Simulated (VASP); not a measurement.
# InSe: structure and properties in VASP, part 4 of 6

Wanted: the relaxed cell of InSe and its properties. The start is a cell from a database of measured crystal structures.

VASP 6.6.1, plane waves and PAW; the level of theory is named at each step.

So far, gap on the k-mesh (eV): step 2 (full relaxation (PBEsol + D3(BJ))) 0.321; step 3 (second relaxation) 0.321; step 4 (single point with fields (PBEsol + D3(BJ))) 0.321; step 6 (density of states (PBEsol + D3(BJ))) 0.538. The relaxed cell has a = 3.963, c = 24.166 Å (conventional setting).

The database entry behind the starting cell differs from later determinations by our own check (c about 1.5 % long), so it need not match the best structure at ambient conditions.

## 7. Zone-centre phonons (PBEsol + D3(BJ))

Level of this step: PBEsol with D3(BJ); plane waves and PAW (In_d, Se) (VASP).

Zone-centre modes test whether the atoms sit at a minimum within this cell. IBRION = 6 takes the force constants from differences of forces between displaced cells, so the forces must be tight.

INCAR

```
SYSTEM = InSe
PREC = Accurate
ENCUT = 400
EDIFF = 1E-08
NELM = 100
ISMEAR = 0
SIGMA = 0.05
LREAL = .FALSE.
ALGO = Normal
GGA = PS
IVDW = 12
NBANDS = 25
LORBIT = 11
LWAVE = .FALSE.
LCHARG = .FALSE.
KPAR = 4
IBRION = 6
NFREE = 2
POTIM = 0.015
ISIF = 2
NSW = 1
```

POSCAR

```
InSe
1.0
   -3.9625360591      0.0000000000      0.0000000000
    1.9812680296     -3.4316568907      0.0000000000
    1.9812680296      1.1438856303      8.0552042999
In Se
2 2
Direct
    0.9976821960      0.9988410980      0.9965232940
    0.2251019856      0.1125509928      0.3376529784
    0.2242133722      0.6121066861      0.8363200583
    0.6650024462      0.8325012231      0.4975036693
```

KPOINTS

```
Automatic mesh
0
Gamma
6 6 6
0 0 0
```

PAW data sets: In_d and Se (PBE family, release 64).

Launch:

```bash
mpirun -np 4 vasp_std
```

The program printed:

```text
[... set-up lines as in an earlier step ...]
 entering main loop
       N       E                     dE             d eps       ncg     rms          rms(c)
DAV:   1     0.308297000069E+03    0.30830E+03   -0.15138E+04  1600   0.143E+03
DAV:   2     0.181961275761E+02   -0.29010E+03   -0.28395E+03  1644   0.369E+02
DAV:   3    -0.147184834097E+02   -0.32915E+02   -0.32447E+02  2078   0.141E+02
DAV:   4    -0.159536224861E+02   -0.12351E+01   -0.12330E+01  1848   0.294E+01
DAV:   5    -0.160085187674E+02   -0.54896E-01   -0.54892E-01  2557   0.560E+00    0.680E+00
DAV:   6    -0.155842225484E+02    0.42430E+00   -0.92876E-01  2179   0.167E+01    0.412E+00
DAV:   7    -0.155505318060E+02    0.33691E-01   -0.34016E-01  2275   0.479E+00    0.111E+00
DAV:   8    -0.155471003443E+02    0.34315E-02   -0.30538E-02  2427   0.202E+00    0.585E-01
DAV:   9    -0.155470388177E+02    0.61527E-04   -0.45899E-03  1887   0.460E-01    0.139E-01
DAV:  10    -0.155470472739E+02   -0.84562E-05   -0.30598E-04  2446   0.143E-01    0.699E-02
DAV:  11    -0.155470938836E+02   -0.46610E-04   -0.10579E-04  1946   0.102E-01    0.179E-02
DAV:  12    -0.155470903215E+02    0.35621E-05   -0.13884E-05  2583   0.492E-02    0.127E-02
DAV:  13    -0.155470916327E+02   -0.13112E-05   -0.27039E-06  2004   0.977E-03    0.682E-03
DAV:  14    -0.155470919275E+02   -0.29482E-06   -0.80971E-07  1754   0.113E-02    0.158E-03
DAV:  15    -0.155470919386E+02   -0.11084E-07   -0.59817E-08  1994   0.216E-03    0.475E-04
DAV:  16    -0.155470919250E+02    0.13601E-07   -0.17612E-08  1456   0.928E-04    0.276E-04
DAV:  17    -0.155470919347E+02   -0.96898E-08   -0.16617E-09   904   0.425E-04
   1 F= -.16784454E+02 E0= -.16784454E+02  d E =-.890627E-08
 Found     8 degrees of freedom:
 Finite differences POTIM= 0.01500 DOF=   8
 bond charge predicted
       N       E                     dE             d eps       ncg     rms          rms(c)
DAV:   1    -0.155436990131E+02    0.33929E-02   -0.11998E+00  6676   0.564E+00    0.269E-01
DAV:   2    -0.155464937881E+02   -0.27948E-02   -0.29080E-02  8235   0.163E+00    0.925E-02
DAV:   3    -0.155464963076E+02   -0.25194E-05   -0.43883E-04  8986   0.411E-01    0.784E-02
DAV:   4    -0.155464929414E+02    0.33662E-05   -0.40227E-05  8616   0.956E-02    0.559E-02
DAV:   5    -0.155464923831E+02    0.55826E-06   -0.71639E-06  8630   0.390E-02    0.258E-02
DAV:   6    -0.155464921226E+02    0.26051E-06   -0.51620E-06  6712   0.832E-02    0.352E-03
DAV:   7    -0.155464922938E+02   -0.17115E-06   -0.17350E-06  6442   0.104E-02    0.344E-03
DAV:   8    -0.155464922389E+02    0.54905E-07   -0.64768E-08  5970   0.358E-03    0.205E-03
DAV:   9    -0.155464922119E+02    0.26947E-07   -0.18726E-08  4304   0.503E-03    0.708E-04
DAV:  10    -0.155464922137E+02   -0.17822E-08   -0.74211E-09  3009   0.253E-03
   2 F= -.16783854E+02 E0= -.16783854E+02  d E =-.892727E-08
[... from here on, the cycles between the ionic steps are left out ...]
   3 F= -.16783852E+02 E0= -.16783852E+02  d E =-.892878E-08
   4 F= -.16783091E+02 E0= -.16783091E+02  d E =-.212346E-08
   5 F= -.16783136E+02 E0= -.16783136E+02  d E =-.340266E-07
   6 F= -.16783837E+02 E0= -.16783837E+02  d E =-.884459E-08
   7 F= -.16783855E+02 E0= -.16783855E+02  d E =-.887151E-08
   8 F= -.16783106E+02 E0= -.16783106E+02  d E =-.425703E-07
   9 F= -.16783118E+02 E0= -.16783118E+02  d E =-.171699E-08
  10 F= -.16783816E+02 E0= -.16783816E+02  d E =-.898502E-08
  11 F= -.16783814E+02 E0= -.16783814E+02  d E =-.897129E-08
  12 F= -.16783653E+02 E0= -.16783653E+02  d E =-.171712E-07
  13 F= -.16783713E+02 E0= -.16783713E+02  d E =-.472246E-08
  14 F= -.16783791E+02 E0= -.16783791E+02  d E =-.894815E-08
  15 F= -.16783793E+02 E0= -.16783793E+02  d E =-.894813E-08
  16 F= -.16783715E+02 E0= -.16783715E+02  d E =-.370896E-08
 Finite differences progress:
  Degree of freedom:   8/  8
  Displacement:        1/  2
  Total:              15/ 16
 bond charge predicted
       N       E                     dE             d eps       ncg     rms          rms(c)
DAV:   1    -0.155437991732E+02    0.25180E-02   -0.76897E-01  1722   0.325E+00    0.322E-01
DAV:   2    -0.155463190759E+02   -0.25199E-02   -0.30786E-02  1792   0.120E+00    0.772E-02
DAV:   3    -0.155463019137E+02    0.17162E-04   -0.95972E-04  2330   0.264E-01    0.507E-02
DAV:   4    -0.155462804104E+02    0.21503E-04   -0.93590E-05  2361   0.853E-02    0.223E-02
DAV:   5    -0.155462769153E+02    0.34951E-05   -0.13844E-05  2881   0.653E-02    0.103E-02
DAV:   6    -0.155462767566E+02    0.15872E-06   -0.54014E-06  2626   0.298E-02    0.642E-03
DAV:   7    -0.155462769417E+02   -0.18514E-06   -0.14553E-06  2281   0.913E-03    0.131E-03
DAV:   8    -0.155462769517E+02   -0.99276E-08   -0.23658E-07  1984   0.349E-03    0.191E-03
DAV:   9    -0.155462769471E+02    0.45779E-08   -0.18478E-08  1285   0.896E-04
  17 F= -.16783603E+02 E0= -.16783603E+02  d E =-.209128E-07
 Finite differences progress:
  Degree of freedom:   8/  8
  Displacement:        2/  2
  Total:              16/ 16
```

Run time: 10 min. Hardware: 4 MPI ranks of AMD EPYC 7R43, shared host; peak memory 1.6 GiB.

From OUTCAR (step 7):

```text
   NELECT =      38.0000    total number of electrons

 Edisp (eV)   -1.23740

 E-fermi :   4.8724

 k-point     1 :       0.0000    0.0000    0.0000
  band No.  band energies     occupation
    ...
     15       2.8572      2.00000
     16       3.2199      2.00000
     17       3.2199      2.00000
     18       3.4554      2.00000
     19       3.4554      2.00000
     20       6.5860      0.00000
     21       6.7723      0.00000
     22       8.9851      0.00000
     23       8.9851      0.00000
     24       9.6083      0.00000
    ...

 Edisp (eV)   -1.23733

  Total       0.13253     0.13253     0.12198    -0.00000     0.00000     0.00000
  in kB       1.93859     1.93859     1.78418    -0.00000     0.00000     0.00000
  external pressure =        1.89 kB  Pullay stress =        0.00 kB

 POSITION                                       TOTAL-FORCE (eV/Angst)
 -----------------------------------------------------------------------------------
      0.00000     -2.28777      8.02720        -0.000000     -0.000000     -0.001481
      0.00000      0.00000      2.71986        -0.000000     -0.000000     -0.096953
      1.98127     -1.14389      6.73673        -0.000000     -0.000000     -0.011601
      0.00000     -2.28777      3.99249         0.000000      0.000000      0.110035
 -----------------------------------------------------------------------------------
    total drift:                                0.000019      0.000011     -0.000263

  FREE ENERGIE OF THE ION-ELECTRON SYSTEM (eV)
  ---------------------------------------------------
  free  energy   TOTEN  =       -16.7836028408 eV

  energy  without entropy=      -16.7836028199  energy(sigma->0) =      -16.78360283

 Eigenvectors and eigenvalues of the dynamical matrix
 ----------------------------------------------------

   1 f  =    6.919686 THz    43.477670 2PiTHz  230.815884 cm-1    28.617509 meV
             X         Y         Z           dx          dy          dz
      0.000000 -2.287771  8.027199     0.000000    0.000000    0.580939
      0.000000  0.000000  2.719864    -0.000000   -0.000000   -0.599148
      1.981268 -1.143886  6.736729    -0.000000   -0.000000   -0.377982
      0.000000 -2.287771  4.007494     0.000000    0.000000    0.400826

   2 f  =    5.747755 THz    36.114209 2PiTHz  191.724467 cm-1    23.770794 meV
             X         Y         Z           dx          dy          dz
      0.000000 -2.287771  8.027199     0.000000    0.000000    0.469504
      0.000000  0.000000  2.719864     0.000000    0.000000    0.433173
      1.981268 -1.143886  6.736729    -0.000000   -0.000000   -0.543010
      0.000000 -2.287771  4.007494    -0.000000   -0.000000   -0.545039

   3 f  =    5.388641 THz    33.857830 2PiTHz  179.745716 cm-1    22.285619 meV
             X         Y         Z           dx          dy          dz
      0.000000 -2.287771  8.027199     0.026738   -0.120914    0.000000
      0.000000  0.000000  2.719864     0.131964   -0.596763    0.000000
      1.981268 -1.143886  6.736729    -0.024342    0.110078   -0.000000
      0.000000 -2.287771  4.007494    -0.167028    0.755325   -0.000000

   4 f  =    5.388641 THz    33.857830 2PiTHz  179.745716 cm-1    22.285619 meV
             X         Y         Z           dx          dy          dz
      0.000000 -2.287771  8.027199    -0.120914   -0.026738    0.000000
      0.000000  0.000000  2.719864    -0.596763   -0.131964    0.000000
      1.981268 -1.143886  6.736729     0.110078    0.024342   -0.000000
      0.000000 -2.287771  4.007494     0.755325    0.167028   -0.000000

   5 f  =    5.309322 THz    33.359456 2PiTHz  177.099929 cm-1    21.957583 meV
             X         Y         Z           dx          dy          dz
      0.000000 -2.287771  8.027199    -0.131481    0.594565   -0.000000
      0.000000  0.000000  2.719864     0.018346   -0.082960   -0.000000
      1.981268 -1.143886  6.736729     0.167451   -0.757226    0.000000
      0.000000 -2.287771  4.007494    -0.030957    0.139989    0.000000

   6 f  =    5.309322 THz    33.359456 2PiTHz  177.099929 cm-1    21.957583 meV
             X         Y         Z           dx          dy          dz
      0.000000 -2.287771  8.027199    -0.594565   -0.131481    0.000000
      0.000000  0.000000  2.719864     0.082960    0.018346    0.000000
      1.981268 -1.143886  6.736729     0.757226    0.167451   -0.000000
      0.000000 -2.287771  4.007494    -0.139989   -0.030957   -0.000000

   7 f  =    3.587357 THz    22.540031 2PiTHz  119.661359 cm-1    14.836111 meV
             X         Y         Z           dx          dy          dz
      0.000000 -2.287771  8.027199     0.000000    0.000000    0.382781
      0.000000  0.000000  2.719864    -0.000000   -0.000000   -0.395727
      1.981268 -1.143886  6.736729     0.000000    0.000000    0.598951
      0.000000 -2.287771  4.007494    -0.000000   -0.000000   -0.581495

   8 f  =    1.188160 THz     7.465427 2PiTHz   39.632736 cm-1     4.913831 meV
             X         Y         Z           dx          dy          dz
      0.000000 -2.287771  8.027199     0.121486   -0.549434    0.000000
      0.000000  0.000000  2.719864    -0.122869    0.555688   -0.000000
      1.981268 -1.143886  6.736729     0.092021   -0.416172    0.000000
      0.000000 -2.287771  4.007494    -0.091039    0.411731   -0.000000

   9 f  =    1.188160 THz     7.465427 2PiTHz   39.632736 cm-1     4.913831 meV
             X         Y         Z           dx          dy          dz
      0.000000 -2.287771  8.027199     0.549434    0.121486   -0.000000
      0.000000  0.000000  2.719864    -0.555688   -0.122869    0.000000
      1.981268 -1.143886  6.736729     0.416172    0.092021   -0.000000
      0.000000 -2.287771  4.007494    -0.411731   -0.091039    0.000000

  10 f/i=    0.001859 THz     0.011678 2PiTHz    0.061999 cm-1     0.007687 meV
             X         Y         Z           dx          dy          dz
      0.000000 -2.287771  8.027199    -0.460863   -0.291272   -0.000000
      0.000000  0.000000  2.719864    -0.459403   -0.290350   -0.000000
      1.981268 -1.143886  6.736729    -0.381982   -0.241418   -0.000000
      0.000000 -2.287771  4.007494    -0.381070   -0.240842   -0.000000

  11 f/i=    0.001859 THz     0.011678 2PiTHz    0.061999 cm-1     0.007687 meV
             X         Y         Z           dx          dy          dz
      0.000000 -2.287771  8.027199    -0.291272    0.460863   -0.000000
      0.000000  0.000000  2.719864    -0.290350    0.459403   -0.000000
      1.981268 -1.143886  6.736729    -0.241418    0.381982   -0.000000
      0.000000 -2.287771  4.007494    -0.240842    0.381070   -0.000000

  12 f/i=    0.004255 THz     0.026734 2PiTHz    0.141928 cm-1     0.017597 meV
             X         Y         Z           dx          dy          dz
      0.000000 -2.287771  8.027199     0.000000   -0.000000   -0.543650
      0.000000  0.000000  2.719864     0.000000   -0.000000   -0.544778
      1.981268 -1.143886  6.736729     0.000000   -0.000000   -0.451140
      0.000000 -2.287771  4.007494     0.000000   -0.000000   -0.451812

 ELASTIC MODULI CONTR FROM IONIC RELAXATION (kBar)
 Direction    XX          YY          ZZ          XY          YZ          ZX
 --------------------------------------------------------------------------------
 XX        -354.9877    -76.1791   -135.7657      0.0000     25.1382     -0.0000
 YY         -76.1791   -354.9877   -135.7657      0.0000    -25.1382     -0.0000
 ZZ        -135.7657   -135.7657   -574.9560      0.0000     -0.0000     -0.0000
 XY           0.0000      0.0000      0.0000   -139.4043     -0.0000     25.1382
 YZ          25.1382    -25.1382     -0.0000     -0.0000   -267.9156      0.0000
 ZX          -0.0000     -0.0000     -0.0000     25.1382      0.0000   -267.9155
 --------------------------------------------------------------------------------

[... 8 parts as in an earlier step ...]

[... 9 further parts left out ...]
```

CONTCAR:

```
InSe
   1.00000000000000
    -3.9625360591000001    0.0000000000000000    0.0000000000000000
     1.9812680296000000   -3.4316568906999998    0.0000000000000000
     1.9812680296000000    1.1438856303000000    8.0552042998999998
  In              Se
     2     2
Direct
     0.9976821959999995    0.9988410979999998    0.9965232939999993
     0.2251019855999985    0.1125509928000028    0.3376529784000013
     0.2242133721999977    0.6121066860999989    0.8363200582999966
     0.6637610127579543    0.8318805063789694    0.4956415191370092
```

The last energy, forces, stress and levels in OUTCAR belong to the last displaced cell, not to the cell of POSCAR.

Numbers from this step:

```
bands                     : 25
irreducible k-points      : 32
pressure of the cell      : 0.02763 GPa
largest force of the cell : 0.003938 eV/Å
```

Transverse limit, no LO-TO splitting. The modes at Γ (shares of kinetic energy by element, %):

```csv
mode,frequency (cm⁻¹),symmetry,In %,Se %
1,-0.1,acoustic,59,41
2,-0.1,acoustic,59,41
3,-0.1,acoustic,59,41
4,39.6,E,64,36
5,39.6,E,64,36
6,119.7,A1,30,70
7,177.1,E,38,62
8,177.1,E,38,62
9,179.7,E,39,61
10,179.7,E,39,61
11,191.7,A1,41,59
12,230.8,A1,70,30
```

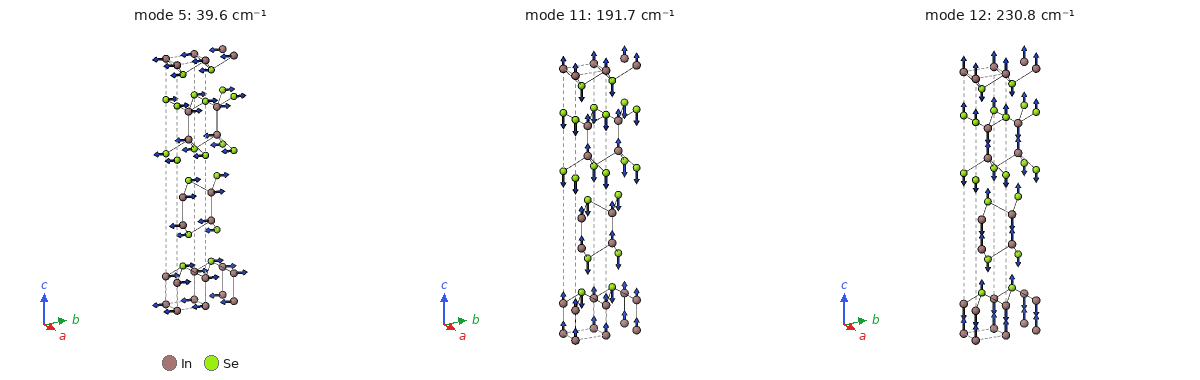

Displacement patterns of modes 5, 11 and 12 at Γ; arrows are exaggerated. Bonds to atoms that aren't drawn are left out. 1×2×1 conventional cells are drawn. Some periodic images of atoms are drawn too.

The three acoustic modes lie within 0.1 cm⁻¹ of zero, and all others are real. By the characters of their eigenvectors the optical modes sort into (cm⁻¹) Raman active: E 40, A1 120, E 177, E 180, A1 192, A1 231; infrared active: E 40, A1 120, E 177, E 180, A1 192, A1 231.

(Part 4 of 6 ends here.)

[Lines on the potential files, build, host, timing and source positions are cut from VASP's logs without a mark.]

[Logs are printed without paths, hosts, clocks, repeated set-up lines and the standing remarks that a program may print on its own settings, such as how far it seeks lower states.]

[Hosts, paths, dates, database ids (printed as entryN), source tags and the programs' standing remarks are cut or masked in the printed files.]

[A measured line is paired with the nearest computed mode of its activity, which favours agreement.]

[In band tables of VASP the shares of atoms and orbitals are scaled to a sum of 1 inside the atoms' spheres.]
